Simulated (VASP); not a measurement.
System: wurtzite CdS, space group P6_3mc, 4 atoms in the cell; a = 4.150 Å, c = 6.737 Å (hexagonal axes). Starting point: PBE, VASP PAW PBE potentials, release 64 (Cd_GW, S_GW), no spin polarisation, no spin-orbit coupling, 6×6×4 k mesh, 450 eV cutoff, Gaussian smearing of 0.01 eV (VASP 6.6.1). Many-body step: G0W0 with GW iterations 1, cutoff of the response function 70 eV, frequency points 50 and empty bands 133.

In PBE the smallest gap over these k points is 1.19 eV, with direct gaps of 1.19 eV at Γ, 3.23 eV at A and 4.42 eV at M.

What does G0W0 give?

Answer. Over the k points that were corrected, the smallest gap goes from 1.19 eV in PBE (direct at Γ) to 1.98 eV in G0W0 (direct at Γ), a change of +0.79 eV (+66 %). Counted from the valence top, the lowest empty level moves by +0.79 eV at Γ, +0.93 eV at A and +1.02 eV at M; over the 21 points that were corrected the shifts run from +0.64 to +1.12 eV: a spread of 0.48 eV on a mean of 0.94 eV, so one scissor shift doesn't describe them. The top filled level also moves against the valence top, by −0.20 eV at K. Down to 3.0 eV under the top, the filled levels drop by about 0.09 eV more for each eV of depth, so the valence band is stretched by about 9 %.

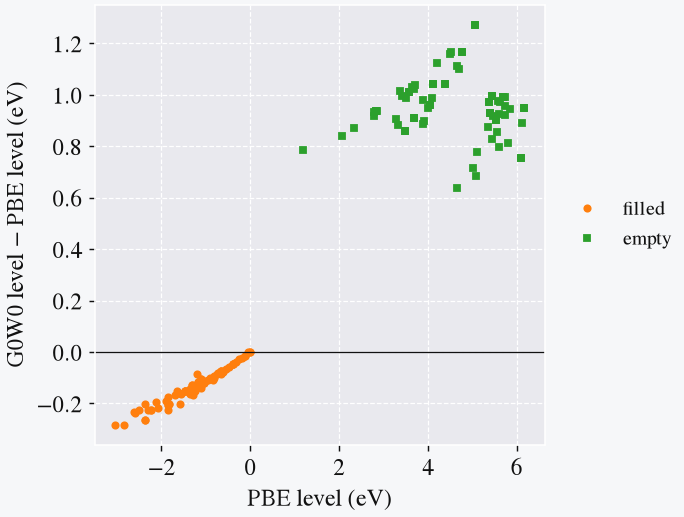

Change of each level from PBE to G0W0 against its PBE energy, both sets counted from their own valence top.

| k point | PBE direct gap (eV) | G0W0 direct gap (eV) |
| --- | --- | --- |
| Γ | 1.19 | 1.98 |
| A | 3.23 | 4.21 |
| M | 4.42 | 5.53 |

Bands, screening cutoff and mesh are small and nothing is extrapolated, so the quasiparticle values aren't converged. The cell was derived from a database entry in an earlier step, so it needn't be the measured one.

Run time: the VASP run behind this (4 atoms in its input) took 32 min of wall time on one MPI rank of Intel Xeon 6975P-C (Granite Rapids). The command was `mpirun -np 1 vasp_std > vasp.out`. The host was shared with other jobs.
